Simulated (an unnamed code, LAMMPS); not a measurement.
# Site preference of a vacancy of O in glassy 44SiO2-56MgO (mol %) (83 atoms)

At which site of glassy 44SiO2-56MgO (mol %) (83 atoms) does a vacancy of O cost least, and what about the site decides it?

Method: Kohn-Sham DFT, revPBE, PAW (set soft_1), plane waves, in the unnamed code.

### Step 1. Set-up

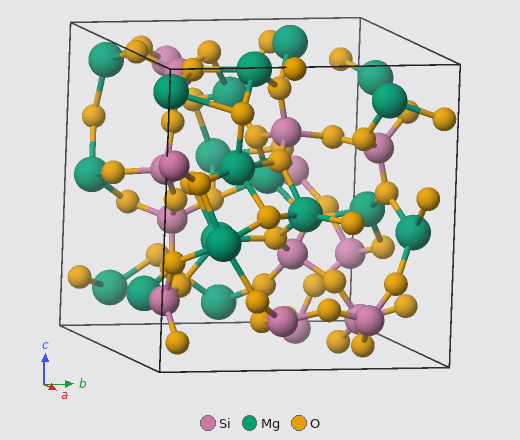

The cell as given, slightly off an axis (silicon pink, magnesium teal, oxygen orange). Bonds to atoms that aren't drawn are left out. Some periodic images of atoms are drawn too.

The cell holds 83 atoms: 15 Si, 19 Mg and 49 O. Cell: a = 10.102 Å, b = 10.102 Å, c = 10.102 Å, α = 90.0°, β = 90.0°, γ = 90.0°. 83 atoms (15 Si, 19 Mg, 49 O) placed at random at 2.56 g/cm³, melted at 4000 K for 10 ps at fixed volume with the Morse and Coulomb pair potential with partial charges (Pedone, Malavasi, Menziani, Cormack and Segre, J. Phys. Chem. B 110, 11780 (2006)). Quenched from 4000 K to 300 K at 30 K/ps and fixed volume, held 10 ps at zero pressure.

Limits known from the start: The quench rate of 30 K/ps far exceeds what a furnace or splat quench reaches, so expect more defects and frozen-in strain than in a real sample. The starting topology of bonds comes from the classical model, and needn't be the one that DFT or experiment would give. Only the Γ point is sampled, in a cell whose shortest periodic width is 10 Å.

### Step 2. Single point at the start

A single point comes first, to see the forces before anything moves.

input.yaml

```yaml
crystal:
  lattice:
    - [10.10244, 0.0, 0.0]
    - [0.0, 10.10244, 0.0]
    - [0.0, 0.0, 10.10244]
  atoms:
    - { symbol: Si, position: [0.92139, 0.44633, 0.14824] }
    - { symbol: Si, position: [0.45311, 0.22122, 0.8992] }
    - { symbol: Si, position: [0.98222, 0.03078, 0.67806] }
    - { symbol: Si, position: [0.63689, 0.81238, 0.10604] }
    - { symbol: Si, position: [0.22928, 0.91396, 0.25867] }
    - { symbol: Si, position: [0.06186, 0.7666, 0.50785] }
    - { symbol: Si, position: [0.00426, 0.33468, 0.86792] }
    - { symbol: Si, position: [0.6763, 0.84172, 0.67666] }
    - { symbol: Si, position: [0.56751, 0.55936, 0.7165] }
    - { symbol: Si, position: [0.47845, 0.17878, 0.58626] }
    - { symbol: Si, position: [0.53811, 0.60647, 0.30936] }
    - { symbol: Si, position: [0.93324, 0.74002, 0.14875] }
    - { symbol: Si, position: [0.71825, 0.10624, 0.19205] }
    - { symbol: Si, position: [0.2589, 0.28444, 0.38811] }
    - { symbol: Si, position: [0.19975, 0.74369, 0.00963] }
    - { symbol: Mg, position: [0.46141, 0.59864, 0.99539] }
    - { symbol: Mg, position: [0.1897, 0.06089, 0.90533] }
    - { symbol: Mg, position: [0.30177, 0.43985, 0.11693] }
    - { symbol: Mg, position: [0.79082, 0.31592, 0.63724] }
    - { symbol: Mg, position: [0.05597, 0.48976, 0.56065] }
    - { symbol: Mg, position: [0.75743, 0.09006, 0.88686] }
    - { symbol: Mg, position: [0.27665, 0.46234, 0.79776] }
    - { symbol: Mg, position: [0.31636, 0.58809, 0.53286] }
    - { symbol: Mg, position: [0.95736, 0.21996, 0.41322] }
    - { symbol: Mg, position: [0.79176, 0.55692, 0.47944] }
    - { symbol: Mg, position: [0.22438, 0.01321, 0.53314] }
    - { symbol: Mg, position: [0.64715, 0.31061, 0.37877] }
    - { symbol: Mg, position: [0.71708, 0.38846, 0.95071] }
    - { symbol: Mg, position: [0.02057, 0.16126, 0.12593] }
    - { symbol: Mg, position: [0.89946, 0.79594, 0.86849] }
    - { symbol: Mg, position: [0.4324, 0.90839, 0.8698] }
    - { symbol: Mg, position: [0.83133, 0.91736, 0.42082] }
    - { symbol: Mg, position: [0.4787, 0.87976, 0.44399] }
    - { symbol: Mg, position: [0.4167, 0.1416, 0.1681] }
    - { symbol: O, position: [0.41979, 0.50864, 0.67892] }
    - { symbol: O, position: [0.95388, 0.59381, 0.18804] }
    - { symbol: O, position: [0.99727, 0.33017, 0.22718] }
    - { symbol: O, position: [0.3911, 0.09427, 0.96245] }
    - { symbol: O, position: [0.91251, 0.14468, 0.60593] }
    - { symbol: O, position: [0.44931, 0.54278, 0.19427] }
    - { symbol: O, position: [0.63058, 0.95378, 0.78706] }
    - { symbol: O, position: [0.92233, 0.83237, 0.26589] }
    - { symbol: O, position: [0.24221, 0.79077, 0.15716] }
    - { symbol: O, position: [0.60416, 0.21534, 0.93426] }
    - { symbol: O, position: [0.0842, 0.21681, 0.92734] }
    - { symbol: O, position: [0.22027, 0.43291, 0.44246] }
    - { symbol: O, position: [0.67688, 0.87532, 0.52752] }
    - { symbol: O, position: [0.52117, 0.78124, 0.0149] }
    - { symbol: O, position: [0.13505, 0.04406, 0.71112] }
    - { symbol: O, position: [0.61817, 0.22236, 0.56147] }
    - { symbol: O, position: [0.29976, 0.27362, 0.23295] }
    - { symbol: O, position: [0.44488, 0.68949, 0.40712] }
    - { symbol: O, position: [0.04413, 0.76623, 0.02044] }
    - { symbol: O, position: [0.79769, 0.76936, 0.04503] }
    - { symbol: O, position: [0.5487, 0.7272, 0.6954] }
    - { symbol: O, position: [0.65209, 0.96341, 0.14957] }
    - { symbol: O, position: [0.13874, 0.0138, 0.18162] }
    - { symbol: O, position: [0.25997, 0.6002, 0.96706] }
    - { symbol: O, position: [0.90979, 0.98363, 0.80561] }
    - { symbol: O, position: [0.58738, 0.52377, 0.86526] }
    - { symbol: O, position: [0.43053, 0.21368, 0.73524] }
    - { symbol: O, position: [0.6841, 0.49986, 0.63935] }
    - { symbol: O, position: [0.1548, 0.16544, 0.43036] }
    - { symbol: O, position: [0.24891, 0.84977, 0.90376] }
    - { symbol: O, position: [0.36745, 0.97768, 0.29922] }
    - { symbol: O, position: [0.79617, 0.74865, 0.72595] }
    - { symbol: O, position: [0.42029, 0.01852, 0.57015] }
    - { symbol: O, position: [0.63636, 0.71987, 0.23194] }
    - { symbol: O, position: [0.63599, 0.51077, 0.37908] }
    - { symbol: O, position: [0.98747, 0.91056, 0.55537] }
    - { symbol: O, position: [0.59899, 0.19967, 0.22021] }
    - { symbol: O, position: [0.95929, 0.66244, 0.47497] }
    - { symbol: O, position: [0.0887, 0.40101, 0.75323] }
    - { symbol: O, position: [0.7981, 0.10612, 0.32812] }
    - { symbol: O, position: [0.85607, 0.30482, 0.82659] }
    - { symbol: O, position: [0.16862, 0.84926, 0.40339] }
    - { symbol: O, position: [0.3934, 0.24634, 0.47212] }
    - { symbol: O, position: [0.16382, 0.68904, 0.60078] }
    - { symbol: O, position: [0.98506, 0.43389, 0.99193] }
    - { symbol: O, position: [0.37402, 0.3512, 0.95436] }
    - { symbol: O, position: [0.82872, 0.11792, 0.06988] }
    - { symbol: O, position: [0.77456, 0.42564, 0.127] }
    - { symbol: O, position: [0.90248, 0.39149, 0.49001] }
kpoints:
  mp_grid: { grid: [1, 1, 1] }
hamiltonian:
  xc: revpbe
  pseudopotentials: { kind: paw, paw: { folder: soft_1 } }
scf:
  occupations: { method: fermi_dirac, width: 0.025 }
output:
  forces: true
```

Started as:

```bash
$ dft run input.yaml --threads 4 --pin off --max-ram 8192MiB --backend cpu --events-out ev --progress --plain --runs-dir out
```

Numbers of over 12 decimals in the logs are rounded to 6 here.

Log:

```text
Engine: dft, x86_64-unknown-linux-gnu
Pseudopotentials: kind: paw
Pseudopotential: Si, paw, valence charge 4, recommended cutoff 420 eV (normal), soft_1/Si.paw
Pseudopotential: Mg, paw, valence charge 10, recommended cutoff 420 eV (normal), soft_1/Mg.paw
Pseudopotential: O, paw, valence charge 6, recommended cutoff 420 eV (normal), soft_1/O.paw
[... 5 lines on functional and potentials left out ...]
Crystal: 83 atoms, lattice volume = 1031.048 Å³
Basis set: ecut = 420 eV, 20005 PW (Γ), exchange–correlation on 144×144×144 points (8 copies of the dense FFT grid, shifted against one another)
Bands: 355, of which v1, the nominal top of the filled ones, is band 272 counted from 1 (271 counted from 0)
Symmetry: 1 space group operations
Space group: P1 (ITA 1), of the structure as read, at distance tolerance 1.0e-4 Å
k-points: 1
[... 10 lines on functional and potentials left out ...]
Initial density: superposition of atomic densities (chi_scale 0.1, normalization cell, long waves kept (reshape's long-wave potential 0.74 eV rms))
Initial wavefunctions: pseudopotential atomic-orbital guess
Functional: x = revpbe(κ = 1.245, μ = 0.219515), c = pbe(β = 0.066725)
SCF iter   1: F=—  HF=-74148.708692 eV  |F-HF|=—  |Δ(HF+E_count)|=         —  Δρ=1.02e-1  dr2=1.11e2  ethr=3.10e-3  ⟨swp⟩=6.0  Hψ=1475  notcnv=0  defer=18
preconditioner: auto → Resta (q_TF=auto, 2.453 Å⁻¹)  ε∞=3.1  [insulator: Δε(μ)=2.450 eV  Ē_g=15.866 eV  σ=0.025 eV  W_gap=1.00  n_scr=250 (ndim 8)  ℏωp=22.9 eV  f_vac=0.019  D(μ)=0.00/eV (n_scr^D=0)  ε∞_Penn≈3.1]
SCF iter   2: F=—  HF=-74122.626885 eV  |F-HF|=—  |Δ(HF+E_count)|=    2.61e1  Δρ=4.47e-2  dr2=1.74e1  ethr=3.10e-3  ⟨swp⟩=3.0  Hψ=669  notcnv=0  defer=79
SCF iter   3: F=—  HF=-74120.515093 eV  |F-HF|=—  |Δ(HF+E_count)|=    2.11e0  Δρ=1.75e-2  dr2=4.11e0  ethr=3.10e-3  ⟨swp⟩=3.0  Hψ=620  notcnv=0  defer=39
automatic band count: iteration 3 solves 315 bands in place of 355: the levels show a gap, and the empty bands left out lie too high to hold charge; the band table lists the bands solved (type scf.n_extra_bands for more)
SCF iter   4: F=—  HF=-74120.463133 eV  |F-HF|=—  |Δ(HF+E_count)|=   5.20e-2  Δρ=4.43e-3  dr2=2.17e-1  ethr=7.56e-4  ⟨swp⟩=4.0  Hψ=443  notcnv=0  defer=39
SCF iter   5: F=—  HF=-74120.604911 eV  |F-HF|=—  |Δ(HF+E_count)|=   1.42e-1  Δρ=2.64e-3  dr2=6.02e-2  ethr=3.99e-5  ⟨swp⟩=5.0  Hψ=579  notcnv=0  defer=36
SCF iter   6: F=—  HF=-74120.632991 eV  |F-HF|=—  |Δ(HF+E_count)|=   2.81e-2  Δρ=8.68e-4  dr2=8.02e-3  ethr=1.11e-5  ⟨swp⟩=3.0  Hψ=487  notcnv=0  defer=36
SCF iter   7: F=—  HF=-74120.645796 eV  |F-HF|=—  |Δ(HF+E_count)|=   1.28e-2  Δρ=2.84e-4  dr2=8.25e-4  ethr=1.47e-6  ⟨swp⟩=3.0  Hψ=478  notcnv=0  defer=36
SCF iter   8: F=—  HF=-74120.647346 eV  |F-HF|=—  |Δ(HF+E_count)|=   1.55e-3  Δρ=1.88e-4  dr2=2.95e-4  ethr=1.52e-7  ⟨swp⟩=2.0  Hψ=482  notcnv=0  defer=36
SCF iter   9: F=—  HF=-74120.647599 eV  |F-HF|=—  |Δ(HF+E_count)|=   2.53e-4  Δρ=3.75e-5  dr2=1.50e-5  ethr=5.43e-8  ⟨swp⟩=2.0  Hψ=478  notcnv=0  defer=36
SCF iter  10: F=—  HF=-74120.648108 eV  |F-HF|=—  |Δ(HF+E_count)|=   5.10e-4  Δρ=3.04e-5  dr2=7.29e-6  ethr=2.75e-9  ⟨swp⟩=2.0  Hψ=586  notcnv=0  defer=36
SCF iter  11: F=—  HF=-74120.648111 eV  |F-HF|=—  |Δ(HF+E_count)|=   2.76e-6  Δρ=8.93e-6  dr2=7.77e-7  ethr=1.34e-9  ⟨swp⟩=2.0  Hψ=475  notcnv=0  defer=36
SCF iter  12: F=-74120.648113 eV  HF=-74120.648112 eV  |F-HF|=1.05e-7  |Δ(HF+E_count)|=   1.41e-6  Δρ=2.82e-6  dr2=8.07e-8  ethr=1.84e-11  ⟨swp⟩=3.0  Hψ=1312  notcnv=0
SCF 1 converged in 12 iterations: F = -74120.648113 eV  dr2 = 8.07e-8
  greatest PAW one-centre occupation: 1.000 electrons in one spin orbital (limit 2), on the Mg atom at site 15 (counted from 0), in its partial waves of l = 0
SCF converged after 12 iterations
Free energy (F): -74120.648113 eV
Harris-Foulkes:  -74120.648112 eV  (|F-HF|=1.05e-7)
Internal energy: -74120.648113 eV  (E = F + TS)
E sigma→0 (E₀):  -74120.648113 eV
Fermi energy:    6.502972 eV
--- Per-component energies (eV) ---
  E_band       = -7555.643358
  E_kinetic    = 10464.903754
  E_local      = -55166.137918  (includes V_loc(G=0)·N_el)
  E_nonlocal   = 6571.309400
  E_hartree    = 19747.893924
  E_xc         = -4940.648259
  E_vxc        = -5932.573901  (∫ρ·V_xc dr)
  E_paw        = -21521.948781  (= ΣΔE_a)
  E_vpaw       = -2988.974491  (= ΣTr[D̂ρ^β])
  E_aug_tail   = 0.036134  (compensation charges beyond the density's cutoff)
  E_ewald      = -29274.664777
  E_core_change = -1.391589  (= ΣΔE_core)
  E_smearing   = -0.000000  (= −TS)
  E_closure    = 0.000000  (closes the sum)
  Σ components = -74120.648113   (vs F -74120.648113, Δ=0.00e0)
--- Forces (eV/Å), atoms counted from 1 ---
  atom   1  Si     2.80562772    -2.21259902    -1.98463792
  atom   2  Si     0.54389369     2.49461057    -3.14132732
  atom   3  Si     1.31467173    -1.45897928    -0.59031003
  atom   4  Si     4.76799150     0.05271969     0.70685443
  atom   5  Si    -1.17907609    -1.02231544     0.09837766
  atom   6  Si     2.38546719     3.66167362    -0.04923379
  atom   7  Si     0.01785871     1.17413386     0.65300592
  atom   8  Si    -1.30145981    -2.48024042     4.80703757
  atom   9  Si    -1.40658822     3.27862631    -0.72222705
  atom  10  Si    -4.60553124    -3.96195842     1.39350158
  atom  11  Si    -0.50565100     2.20436752    -2.27628906
  atom  12  Si    -1.66900790     1.79768143    -3.40282893
  atom  13  Si     2.81979653    -1.56583009    -2.63008901
  atom  14  Si    -0.42544624    -0.53333395     1.35150000
[...]
atom  82  O     -4.46683366    -0.49429648     0.01078893
  atom  83  O     -1.18942862     0.10248364     0.34721900
  max |Σ_I F_I| component: 1.62e-4 eV/Å
```

Wall time 7.4 s (4 threads of Intel Xeon Platinum 8375C at 2.90GHz (Ice Lake), shared host); peak memory 1.3 GiB; 27 s of CPU time.

The column dr2 measures how far the density is from self-consistency, as an energy; F and HF (Harris–Foulkes) agree once it is small.

The r.m.s. force at the start is 1.6 eV/Å.

### Step 3. Relaxation

The atoms are relaxed in the fixed cell, aiming at the force tolerance of the input.

input.yaml

```yaml
crystal:
  lattice:
    - [10.10244, 0.0, 0.0]
    - [0.0, 10.10244, 0.0]
    - [0.0, 0.0, 10.10244]
  atoms:
    [... the 83 atom lines of step 2 ...]
kpoints:
  mp_grid: { grid: [1, 1, 1] }
hamiltonian:
  xc: revpbe
  pseudopotentials: { kind: paw, paw: { folder: soft_1 } }
scf:
  occupations: { method: fermi_dirac, width: 0.025 }
output:
  forces: true
relax:
  f_tol: 0.05
  max_steps: 120
```

Log:

```text
[...]
Crystal: 83 atoms, lattice volume = 1031.048 Å³
Basis set: ecut = 420 eV, 20005 PW (Γ), exchange–correlation on 144×144×144 points (8 copies of the dense FFT grid, shifted against one another)
Bands: 355, of which v1, the nominal top of the filled ones, is band 272 counted from 1 (271 counted from 0)
Symmetry: 1 space group operations
[...]
k-points: 1
[...]
SCF iter   1: F=—  HF=-74148.708693 eV  |F-HF|=—  |Δ(HF+E_count)|=         —  Δρ=1.02e-1  dr2=1.11e2  ethr=3.10e-3  ⟨swp⟩=6.0  Hψ=1475  notcnv=0  defer=18
[...]
SCF iter   9: F=—  HF=-74120.648066 eV  |F-HF|=—  |Δ(HF+E_count)|=   2.43e-4  Δρ=3.71e-5  dr2=1.50e-5  ethr=5.95e-8  ⟨swp⟩=2.0  Hψ=479  notcnv=0  defer=76
SCF iter  10: F=-74120.648109 eV  HF=-74120.648108 eV  |F-HF|=1.10e-6  |Δ(HF+E_count)|=   4.20e-5  Δρ=2.71e-5  dr2=6.07e-6  ethr=2.76e-9  ⟨swp⟩=4.0  Hψ=892  notcnv=0
SCF 1 converged in 10 iterations: F = -74120.648109 eV  dr2 = 6.07e-6
[...]
relax step   1: F+E_penalty+E_count = -74120.64810870 eV  Δ(F+E_penalty+E_count) = +0.000e0 eV  max|allowed force component| = 5.979e0 eV/Å  Δτ_max = 0.0000 Å  (10 SCF iters, dr2 threshold 6.25e-5 eV, accepted)
[...]
relax step   2: F+E_penalty+E_count = -74125.37691615 eV  Δ(F+E_penalty+E_count) = -4.729e0 eV  max|allowed force component| = 3.094e0 eV/Å  Δτ_max = 0.1545 Å  (6 SCF iters, dr2 threshold 1.00e-4 eV, accepted)
[...]
relax step   3: F+E_penalty+E_count = -74127.86413078 eV  Δ(F+E_penalty+E_count) = -2.487e0 eV  max|allowed force component| = 1.043e0 eV/Å  Δτ_max = 0.2000 Å  (6 SCF iters, dr2 threshold 1.00e-4 eV, accepted)
relax step   4: F+E_penalty+E_count = -74128.27349195 eV  Δ(F+E_penalty+E_count) = -4.094e-1 eV  max|allowed force component| = 3.736e-1 eV/Å  Δτ_max = 0.2000 Å  (6 SCF iters, dr2 threshold 1.00e-4 eV, accepted)
relax step   5: F+E_penalty+E_count = -74128.39358832 eV  Δ(F+E_penalty+E_count) = -1.201e-1 eV  max|allowed force component| = 2.279e-1 eV/Å  Δτ_max = 0.2000 Å  (7 SCF iters, dr2 threshold 1.59e-5 eV, accepted)
relax step   6: F+E_penalty+E_count = -74128.44865390 eV  Δ(F+E_penalty+E_count) = -5.507e-2 eV  max|allowed force component| = 1.605e-1 eV/Å  Δτ_max = 0.2000 Å  (7 SCF iters, dr2 threshold 6.66e-6 eV, accepted)
relax step   7: F+E_penalty+E_count = -74128.47125797 eV  Δ(F+E_penalty+E_count) = -2.260e-2 eV  max|allowed force component| = 9.442e-2 eV/Å  Δτ_max = 0.2000 Å  (7 SCF iters, dr2 threshold 9.58e-6 eV, accepted)
relax step   8: F+E_penalty+E_count = -74128.47708898 eV  Δ(F+E_penalty+E_count) = -5.831e-3 eV  max|allowed force component| = 1.870e-2 eV/Å  Δτ_max = 0.0386 Å  (6 SCF iters, dr2 threshold 3.09e-6 eV, accepted)
[...]
relax step   9: F+E_penalty+E_count = -74128.47708960 eV  Δ(F+E_penalty+E_count) = -6.190e-7 eV  max|allowed force component| = 1.876e-2 eV/Å  Δτ_max = 0.0000 Å  (4 SCF iters, accepted)
SCF converged after 4 iterations
Free energy (F): -74128.477090 eV
[...]
Internal energy: -74128.477090 eV  (E = F + TS)
E sigma→0 (E₀):  -74128.477090 eV
Fermi energy:    6.396490 eV
[...]
Σ components = -74128.477090   (vs F -74128.477090, Δ=0.00e0)
--- Forces (eV/Å), atoms counted from 1 ---
  atom   1  Si    -0.01474750     0.00400725     0.00247812
  atom   2  Si     0.00176798    -0.00981753     0.00552804
  atom   3  Si    -0.00833206     0.00135744    -0.00049638
  atom   4  Si    -0.01601335     0.00811623    -0.01460297
[...]
atom  83  O      0.00293481    -0.00177678    -0.00213645
  max |Σ_I F_I| component: 1.15e-4 eV/Å
--- Relaxed structure (9 steps of the walk, 9 accepted, 0 SCFs on fresh bases) ---
  F+E_penalty+E_count = -74128.47708960 eV   max|allowed force component| = 1.876e-2 eV/Å
  atoms:
    - { symbol: Si, position: [0.926511, 0.437398, 0.136151] }
    - { symbol: Si, position: [0.447167, 0.225806, 0.885121] }
    - { symbol: Si, position: [0.988610, 0.026104, 0.676059] }
    - { symbol: Si, position: [0.659402, 0.807698, 0.129114] }
[...]
- { symbol: O, position: [0.893402, 0.397145, 0.506738] }
```

The job ended after 40 s (4 threads; peak memory 1.3 GiB; 2.4 min of CPU time).

The relaxation converged after 9 steps, 7.83 eV below its start, with a largest force component of 0.019 eV/Å.

(Continued in part 2 of 3.)

[Logs are printed without paths, hosts, clocks, repeated set-up lines and the standing remarks that a program may print on its own settings, such as how far it seeks lower states.]

[Hosts, paths, dates, database ids (printed as entryN), source tags and the programs' standing remarks are cut or masked in the printed files.]
